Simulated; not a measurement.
# X-ray emission from the valence band of RbBr

RbBr (space group Fm3̄m, No. 225), with a = 6.854 Å. Computed with PBE (a plane-wave cutoff of 420 eV and 8 × 8 × 8 k-points); the density of states was taken on 12 × 12 × 12 k-points. Each emission line was made from the density of states around the emitting atom, broadened by 0.5 eV (Gaussian, full width) and by the core hole's lifetime, without transition matrix elements; energies count from the valence-band top, not from the core level.

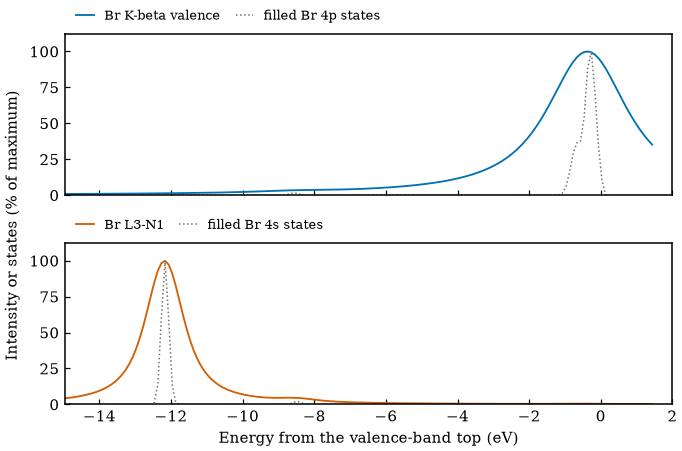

Maxima of at least 15 % of a line's height: Br K-beta valence at −0.4 eV; Br L3-N1 at −12.2 eV. Each line shows only some of the states around its own atom: Br K-beta valence the p states of Br; Br L3-N1 the s states of Br.

Cost of the run (SCF, bands and DOS, PBE, RbBr, 2 atoms, k-mesh 8×8×8, cutoff 420 eV, dense mesh 12×12×12): 5.5 s of wall time on 2 threads of Arm Neoverse V1, shared host.
